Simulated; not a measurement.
# V_Ga (−1) in a 54-atom cell of GaN (F-43m)

How does the lattice of GaN (F-43m) respond to V_Ga at charge −1, and which states lie at the filling edge? The model is a cell of 54 host atoms with 1 Ga taken out.

Program: an electronic-structure code. Level of theory: plane-wave PAW DFT, r2SCAN and HSE06; relaxation and single points of a defect supercell at fixed charge in a uniform background. Results are calculated unless marked as measured.

**1. The structure**

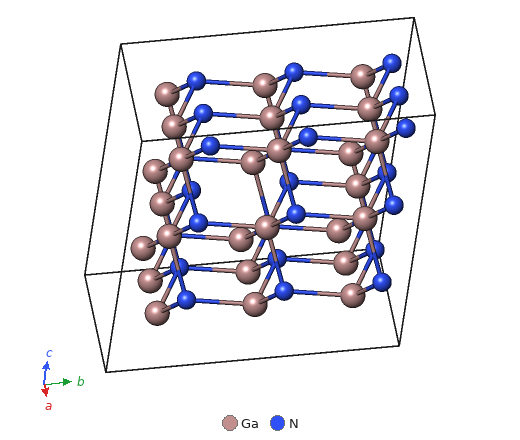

Start, viewed slightly off an axis; gallium pink, nitrogen blue.

The cell holds 53 atoms: 26 Ga and 27 N. Its edges and angles: a = 9.542 Å, b = 9.542 Å, c = 9.542 Å, α = 60.0°, β = 60.0°, γ = 60.0°. It derives from GaN (space group F-43m). Nearest the centre at fractional (0.333, 0.667, 0.667): N34 at 1.95 Å, N30 at 1.95 Å, N18 at 1.95 Å, N35 at 1.95 Å, Ga17 at 3.18 Å, Ga5 at 3.18 Å, Ga13 at 3.18 Å, Ga23 at 3.18 Å. The cell carries charge −1.

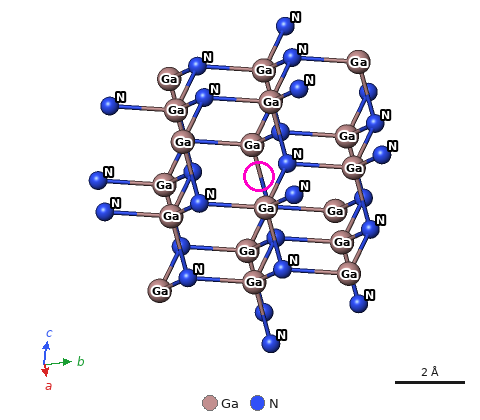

The atoms within 5 Å of the centre. A ring marks the centre wherever it is empty.

As a file:

```xyz
53
Lattice="0.0000 6.7473 6.7473 6.7473 0.0000 6.7473 6.7473 6.7473 0.0000" Properties=species:S:1:pos:R:3 pbc="T T T"
Ga    0.0000    0.0000    0.0000
N     1.1245    1.1245    1.1245
Ga    2.2491    2.2491    0.0000
N     3.3736    3.3736    1.1245
Ga    4.4982    4.4982    0.0000
N     5.6227    5.6227    1.1245
Ga    2.2491    0.0000    2.2491
N     3.3736    1.1245    3.3736
Ga    4.4981    2.2491    2.2491
N     5.6228    3.3736    3.3736
Ga    6.7473    4.4982    2.2491
N     7.8719    5.6227    3.3736
Ga    4.4982    0.0000    4.4982
N     5.6227    1.1245    5.6227
Ga    6.7473    2.2491    4.4982
N     7.8719    3.3736    5.6227
Ga    8.9964    4.4982    4.4982
N    10.1209    5.6227    5.6227
Ga    0.0000    2.2491    2.2491
N     1.1245    3.3736    3.3736
Ga    2.2491    4.4981    2.2491
N     3.3736    5.6228    3.3736
Ga    4.4982    6.7473    2.2491
N     5.6227    7.8719    3.3736
Ga    2.2491    2.2491    4.4981
N     3.3736    3.3736    5.6228
Ga    4.4981    4.4981    4.4981
N     5.6228    5.6228    5.6228
Ga    6.7473    6.7473    4.4981
N     7.8719    7.8719    5.6228
Ga    4.4982    2.2491    6.7473
N     5.6227    3.3736    7.8719
Ga    6.7473    4.4981    6.7473
N     7.8719    5.6228    7.8719
N    10.1209    7.8719    7.8719
Ga    0.0000    4.4982    4.4982
N     1.1245    5.6227    5.6227
Ga    2.2491    6.7473    4.4982
N     3.3736    7.8719    5.6227
Ga    4.4982    8.9964    4.4982
N     5.6227   10.1209    5.6227
Ga    2.2491    4.4982    6.7473
N     3.3736    5.6227    7.8719
Ga    4.4981    6.7473    6.7473
N     5.6228    7.8719    7.8719
Ga    6.7473    8.9964    6.7473
N     7.8719   10.1209    7.8719
Ga    4.4982    4.4982    8.9964
N     5.6227    5.6227   10.1209
Ga    6.7473    6.7473    8.9964
N     7.8719    7.8719   10.1209
Ga    8.9964    8.9964    8.9964
N    10.1209   10.1209   10.1209
```

Screening for the image-charge correction: ε∞ = 6.00, ε0 = 10.56, computed on the host (DFPT, PBEsol).

The cell's shortest repeat is 9.5 Å.

The total moment is held at 2 μB.

**2. Relaxation, r2SCAN**

Random displacements of about 0.05 Å break the site symmetry at the start, so that the relaxation can reach a distorted minimum if there is one. Forces are taken on a 2×2×2 shifted mesh. The cell holds 1 electron more than the neutral one, with a uniform background that keeps it neutral on the whole. The moment is locked at 2 μB to get this spin state; other moments, where tried, are runs of their own.

qm1_M2.relax/input.yaml

```yaml
crystal:
  lattice:
    - [0.0, 2.24909695, 2.24909695]
    - [2.24909695, 0.0, 2.24909695]
    - [2.24909695, 2.24909695, 0.0]
  atoms:
    - { symbol: Ga, position: [0.0, 0.0, 0.0] }
    - { symbol: "N", position: [0.25, 0.25, 0.25] }
  supercell: [3, 3, 3]
  defects: [{ vacancy: 34 }]
total_charge: -1
basis:
  ecutwfc: 500
  xc_grid: 2
hamiltonian:
  xc: r2scan
  pseudopotentials: { kind: paw, paw: { folder: soft_1 } }
kpoints:
  mp_grid: { grid: [2, 2, 2], shift: [0.5, 0.5, 0.5] }
magnetization:
  spin_polarized: true
  initial_magnetization: 2
  spin_locking: { lock_magnetization: hard }
scf:
  occupations: { method: fixed }
  max_iter: 60
output:
  forces: true
  charged_corrections:
    epsilon: 6.0
    static_epsilon: 10.56
    defect_position: [0.333333, 0.666667, 0.666667]
relax:
  f_tol: 0.02
  max_steps: 60
  random_displacement: { amplitude: 0.05, seed: 1286 }
checkpoint:
  write: "../qm1_M2.relax.run"
  compress: false
  write_wavefunctions: true
  write_every: 100000
```

The run is started by

```console
$ dft run input.yaml --threads 32 --pin off --max-ram 84787MiB --backend cuda --events-out ev --progress --plain --runs-dir out --max-vram 78GiB
```

Numbers of over 12 decimals in the logs are rounded to 6 here.

What it wrote:

```text
[... repeated set-up lines and file paths are left out, and long positions are rounded to six places ...]
Warning: This run holds its total moment fixed (magnetization.spin_locking.lock_magnetization: hard) and mixes its density by anderson or broyden (scf.mixing.algorithm, typed or taken by auto). [...]
Engine: dft, aarch64-unknown-linux-gnu
Pseudopotentials: kind: paw
Pseudopotential: Ga, paw, valence charge 13, recommended cutoff 500 eV (meta_gga), soft_1/Ga.paw
Pseudopotential: N, paw, valence charge 5, recommended cutoff 500 eV (meta_gga), soft_1/N.paw
Functional definition: r2SCAN
  parameter k0 = 0.174
  parameter k1 = 0.065
  parameter a1 = 4.9479
  exchange = r2scan_x(k0 = k0, k1 = k1, a1 = a1)
  correlation = r2scan_c
[...]
Crystal: 53 atoms, lattice volume = 614.353 Å³
Basis set: ecut = 500 eV, 15593 PW (Γ), exchange–correlation on 144×144×144 points (8 copies of the dense FFT grid, shifted against one another)
Bands: 291, of which v1, the nominal top of the filled ones, is band 237 counted from 1 (236 counted from 0)
Symmetry: 1 space group operations
k-points: 4 of 8 (time reversal used)
Non-local potential: Ga, projectors of the file, l = 0: 2, l = 1: 2, l = 2: 3, l = 3: 1
Non-local potential: N, projectors of the file, l = 0: 2, l = 1: 2, l = 2: 1
PAW form: soft (Blöchl's): semilocal exchange-correlation on the pseudo side does not see the compensation charge
PAW frozen core: Ga, regenerated for the run's functional (the file was generated under x = pbe(κ = 0.804, μ = 0.219515), c = pbe(β = 0.066725))
PAW frozen core: N, regenerated for the run's functional (the file was generated under x = pbe(κ = 0.804, μ = 0.219515), c = pbe(β = 0.066725))
PAW one-centre angular grid: Ga, 590 points (default); XC on 160 Gauss nodes
PAW one-centre angular grid: N, 302 points (default); XC on 160 Gauss nodes
Initial density: superposition of atomic densities (chi_scale 0.1, normalization cell, long waves kept (reshape's long-wave potential 0.21 eV rms))
Starting moments: Σ|m| = 2 μB on 53 of 53 sites
Initial wavefunctions: pseudopotential atomic-orbital guess
[...]
Functional: x = r2scan, c = r2scan; τ floored in thin density (d = 2e-4 eV/Å³)
SCF iter   1: F=—  HF=-108962.452527 eV  |Δ(HF+E_count)|=         —  Δρ=5.64e-2 (↑5.30e-2 ↓5.64e-2)  dr2=5.94e1  dr2_τ=1.86e0  dr2_m=6.43e-1  M=2.000 μB ∫|m|=2.140 μB  Hψ=6172
preconditioner: auto → Resta (q_TF=auto, 2.613 Å⁻¹)  ε∞=4.5  [insulator: Δε(μ)=0.071 eV  Ē_g=17.466 eV  n_scr=168 (ndim 8)  ℏωp=32.6 eV  f_vac=0.001  ε∞_Penn≈4.5]
spin=Collinear: Resta preconditioning applied to the charge; magnetization (m = ρ↑ − ρ↓) channel mixes plain (no charge-response kernel on spin).
SCF iter   2: F=—  HF=-108953.855788 eV  |Δ(HF+E_count)|=    8.60e0  Δρ=3.49e-2 (↑3.49e-2 ↓3.40e-2)  dr2=2.13e1  dr2_τ=8.99e-2  dr2_m=1.15e-2  M=2.000 μB ∫|m|=2.425 μB  Hψ=4417  κ⁻¹=1.0e0(r=1)
[...]
SCF iter  14: F=-108952.965226 eV  HF=-108952.965215 eV  |Δ(HF+E_count)|=   1.12e-5  Δρ=2.01e-5 (↑1.86e-5 ↓2.01e-5)  dr2=3.01e-6  dr2_τ=4.42e-8  dr2_m=5.06e-8  M=2.000 μB ∫|m|=2.490 μB  Hψ=6128
SCF 1 converged in 14 iterations: F = -108952.965226 eV  dr2 = 3.01e-6
  greatest PAW one-centre occupation: 0.995 electrons in one spin orbital (limit 2), on the Ga atom at site 4 (counted from 0), in its partial waves of l = 2
relax step   1: F+E_penalty+E_count = -108952.96522624 eV  Δ(F+E_penalty+E_count) = +0.000e0 eV  max|allowed force component| = 1.909e0 eV/Å  Δτ_max = 0.0000 Å  (14 SCF iters, dr2 threshold 1.00e-5 eV, accepted)
[... the SCF cycles and remarks between the steps are left out from here to the last step ...]
relax step   2: F+E_penalty+E_count = -108954.45116954 eV  Δ(F+E_penalty+E_count) = -1.486e0 eV  max|allowed force component| = 1.020e0 eV/Å  Δτ_max = 0.0980 Å  (9 SCF iters, dr2 threshold 1.00e-4 eV, accepted)
relax step   3: F+E_penalty+E_count = -108954.90890262 eV  Δ(F+E_penalty+E_count) = -4.577e-1 eV  max|allowed force component| = 3.845e-2 eV/Å  Δτ_max = 0.0742 Å  (10 SCF iters, dr2 threshold 6.50e-5 eV, accepted)
relax step   4: F+E_penalty+E_count = -108954.90890997 eV  Δ(F+E_penalty+E_count) = -7.354e-6 eV  max|allowed force component| = 3.945e-2 eV/Å  Δτ_max = 0.0000 Å  (6 SCF iters, accepted)
relax step   5: F+E_penalty+E_count = -108954.90974701 eV  Δ(F+E_penalty+E_count) = -8.370e-4 eV  max|allowed force component| = 4.557e-2 eV/Å  Δτ_max = 0.0110 Å  (12 SCF iters, accepted)
relax step   6: F+E_penalty+E_count = -108954.90998813 eV  Δ(F+E_penalty+E_count) = -2.411e-4 eV  max|allowed force component| = 3.616e-2 eV/Å  Δτ_max = 0.0063 Å  (8 SCF iters, dr2 threshold 2.08e-6 eV, accepted)
relax step   7: F+E_penalty+E_count = -108954.91012394 eV  Δ(F+E_penalty+E_count) = -1.358e-4 eV  max|allowed force component| = 2.962e-2 eV/Å  Δτ_max = 0.0039 Å  (8 SCF iters, dr2 threshold 8.23e-7 eV, accepted)
relax step   8: F+E_penalty+E_count = -108954.91024377 eV  Δ(F+E_penalty+E_count) = -1.198e-4 eV  max|allowed force component| = 2.566e-3 eV/Å  Δτ_max = 0.0019 Å  (6 SCF iters, dr2 threshold 5.52e-7 eV, accepted)
[...]
relax step   9: F+E_penalty+E_count = -108954.91024385 eV  Δ(F+E_penalty+E_count) = -7.998e-8 eV  max|allowed force component| = 2.631e-3 eV/Å  Δτ_max = 0.0000 Å  (5 SCF iters, accepted)
[...]
SCF iter   2: F=-108954.910244 eV  HF=-108954.910244 eV  |Δ(HF+E_count)|=   1.41e-9  Δρ=8.02e-7 (↑5.30e-7 ↓8.02e-7)  dr2=1.40e-8  dr2_τ=6.51e-11  dr2_m=2.51e-10  M=2.000 μB ∫|m|=2.439 μB  Hψ=4517
SCF 10 converged in 2 iterations: F = -108954.910244 eV  dr2 = 1.40e-8
[...]
NSCF: frozen V_eff on 4 k-points
the band table was solved once a step of the walk had ended and its energy, with any forces and stress, was formed, with the checks that follow a solve (7770 applications of the Hamiltonian). They found nothing against the state; [...]
SCF converged after 2 iterations
Stability not checked: this state was not tested for a lower state beside it, because the mixer in use, unlike msr1, does not test its closes by its own steps (another_mixer; see scf.mixing.algorithm and scf.lower_state_search)
Magnetization: 2.0000 μB (238.0000 up, 236.0000 down)
Absolute magnetization: 2.4389 μB (∫|ρ↑−ρ↓|, with the PAW one-centre terms)
Spin contamination: 0.0249 ħ² per cell (⟨S²⟩ above its minimum at these occupations)
Per-site moments (μB) at R_I (Å): [(4.261180937757553e-5, 0.802819), (-0.00025656, 0.804906), (5.111910051262009e-5, 0.802874), [... 6 left out ...]
Free energy (F): -108954.910244 eV
Harris-Foulkes:  -108954.910244 eV  (|F-HF|=5.46e-9)
Internal energy: -108954.910244 eV  (E = F + TS)
E sigma→0 (E₀):  -108954.910244 eV
Fermi energy:    9.832834 (↑ 8.988027, ↓ 9.832834) eV
--- Per-component energies (eV) ---
  E_band       = -590.107378
  E_kinetic    = 6388.054852
  E_local      = -38641.559965  (includes V_loc(G=0)·N_el)
  E_nonlocal   = -1341.303892
  E_hartree    = 24153.442666
  E_xc         = -3077.574268
  E_vxc        = -3733.992811  (∫ρ·V_xc dr)
  E_paw        = -55805.130698  (= ΣΔE_a)
  E_vpaw       = -11772.998977  (= ΣTr[D̂ρ^β])
  E_aug_tail   = 0.000496  (compensation charges beyond the density's cutoff)
  E_vtau       = 204.808688  (kinetic-family band-sum trace: ∫τ·v_τ [+ j·A + Jᵃ·Aᵃ] dr)
  E_ewald      = -40613.061485
  E_core_change = -17.777948  (= ΣΔE_core)
  E_smearing   = -0.000000  (= −TS)
  E_closure    = 0.000000  (closes the sum)
  E_deformation_potential = -17.595428  (in the stress; not in F)
  Σ components = -108954.910244   (vs F -108954.910244, Δ=0.00e0)
--- Forces (eV/Å), atoms counted from 1 ---
  atom   1  Ga     0.00026979    -0.00056687    -0.00056887
  atom   2  N      0.00025651     0.00016838    -0.00020808
  [... 2 atoms left out ...]
  atom   5  Ga     0.00124729    -0.00059913     0.00255499
  [... 1 atom left out ...]
  [... 47 more lines of this table ...]
  max |Σ_I F_I| component: 4.63e-3 eV/Å
--- Charged-cell corrections in eV (Makov–Payne, q = -1.000 e, ε = 10.560) ---
  F (periodic)     = -108954.910244  (uncorrected; the corrections below are reported, never added to it)
  E_corr1          = +0.231646  (monopole, q²α_M/2εL)
  F Makov-Payne    = -108954.678598  (F + E_corr1; no measured alignment; for a localised charge, not one spread in a band: unchecked)
  no potential alignment in this run, which stands beside a crystal: run the host's input off dft write-host-input, and read the two finished runs by dft place-levels (neither reads a slab, a wire or a sheet, whose cell leaves a vacuum)
--- Band table (eV; the first three rows and the last of 8) ---
  k-point 0 ↑: bands = ["-7.7313", "-7.2623", "-7.0754", "-7.0754", "-7.0676", "-6.9669", "-6.9668", "-6.9427", "-6.9238", "-6.9237", [... rest cut ...]
  k-point 1 ↑: bands = ["-7.5529", "-7.3839", "-7.2459", "-7.1482", "-7.1032", "-6.9777", "-6.9168", "-6.9098", "-6.8564", "-6.8444", [... rest cut ...]
--- Relaxed structure (9 steps of the walk, 9 accepted, 0 SCFs on fresh bases) ---
  F+E_penalty+E_count = -108954.91024385 eV   max|allowed force component| = 2.631e-3 eV/Å
  atoms:
    - { symbol: Ga, position: [0.000858, -0.000238, -0.001260] }
    - { symbol: N, position: [0.083739, 0.083574, 0.082551] }
    [... 2 atoms left out ...]
    - { symbol: Ga, position: [0.002986, -0.001783, 0.665650] }
    [... 1 atom left out ...]
  [... 47 more lines of this table ...]
```

Wall time 16 s (1 × NVIDIA GB200 with 32 threads of Arm Neoverse V2, shared host); peak memory 3.4 GiB.

Step by step:

| step | energy less that of the first step (eV) | largest force component (eV/Å) |
| --- | --- | --- |
| 1 | 0.0000 | 1.9094 |
| 2 | -1.4859 | 1.0198 |
| 3 | -1.9437 | 0.0384 |
| 4 | -1.9437 | 0.0394 |
| 5 | -1.9445 | 0.0456 |
| 6 | -1.9448 | 0.0362 |
| 7 | -1.9449 | 0.0296 |
| 8 | -1.9450 | 0.0026 |
| 9 | -1.9450 | 0.0026 |

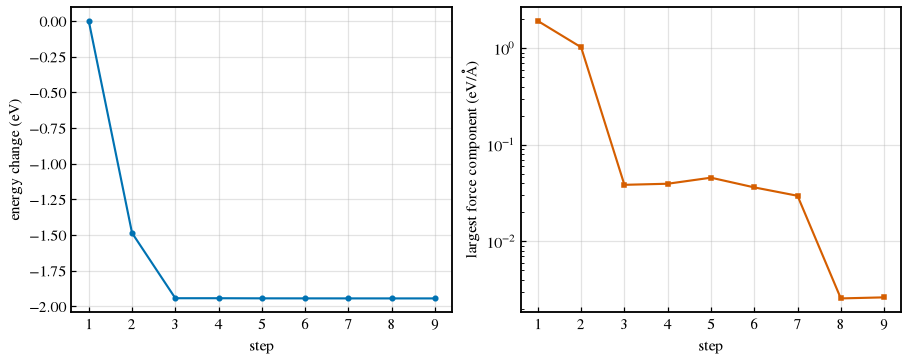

Energy and largest force along the relaxation.

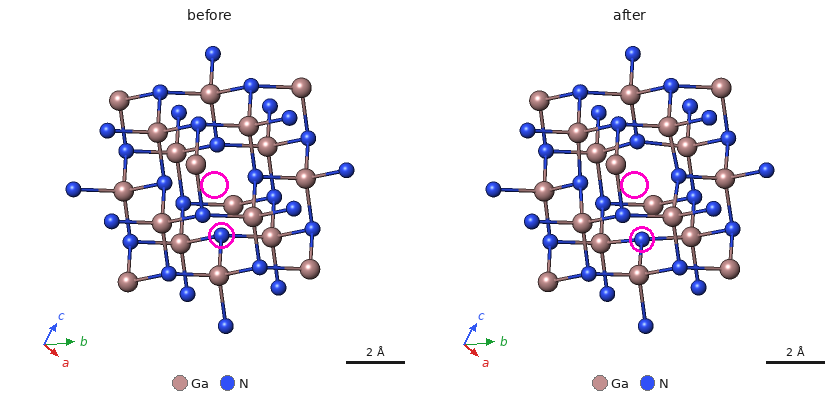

Before and after: the atoms that start within 5 Å of the centre. N34, which moves most, is ringed if it is among them. A ring with no atom in it marks the empty centre.

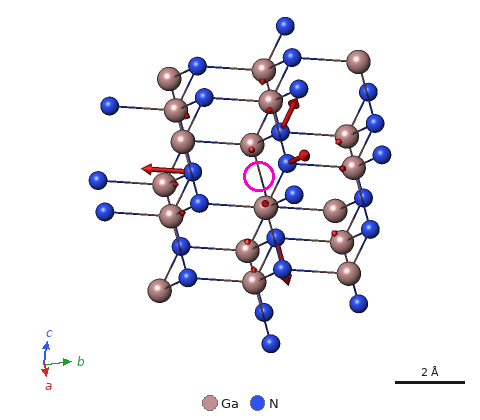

Displacements in the relaxation from the typed sites near the centre, exaggerated, the mean shift taken out; the longest in the cell stands for 0.16 Å. A ring marks the centre wherever it is empty.

The atoms that moved most (Å, from the sites as typed, ahead of the random displacement, the mean shift of all atoms taken out):

| atom | dx | dy | dz | length |
| --- | --- | --- | --- | --- |
| N34 | -0.092 | -0.092 | 0.091 | 0.159 |
| N30 | -0.092 | 0.091 | -0.092 | 0.158 |
| N18 | 0.090 | -0.092 | -0.092 | 0.158 |
| N35 | 0.090 | 0.090 | 0.090 | 0.155 |
| Ga23 | -0.018 | 0.001 | -0.018 | 0.025 |
| Ga52 | 0.001 | -0.018 | -0.018 | 0.025 |
| Ga31 | -0.018 | -0.018 | 0.001 | 0.025 |
| Ga13 | -0.015 | 0.004 | 0.016 | 0.023 |

The largest force component ends at 0.0026 eV/Å, within the tolerance of 0.02 eV/Å. The energy fell by 1.95 eV, counted from the randomly displaced start.

Neighbours of the ideal centre at the end:

| atom | distance (Å) |
| --- | --- |
| N35 | 2.102 |
| N18 | 2.103 |
| N30 | 2.104 |
| N34 | 2.112 |
| Ga31 | 3.151 |
| Ga13 | 3.153 |
| Ga25 | 3.154 |
| Ga23 | 3.156 |
| Ga52 | 3.157 |
| Ga5 | 3.158 |
| Ga46 | 3.159 |
| Ga17 | 3.160 |
| Ga29 | 3.161 |
| Ga21 | 3.163 |
| Ga50 | 3.164 |
| Ga33 | 3.166 |

[end of part 1 of 2]

[Logs are printed without paths, hosts, clocks, repeated set-up lines and the standing remarks that a program may print on its own settings, such as how far it seeks lower states.]

[Hosts, paths, dates, database ids (printed as entryN), source tags and the programs' standing remarks are cut or masked in the printed files.]

[A defect's name tells the site on which it was built; relaxed atoms can leave that site.]

[For some hosts the program warned that the k-mesh of the response run may be too coarse for force constants and the static dielectric constant; such warnings are not shown here.]
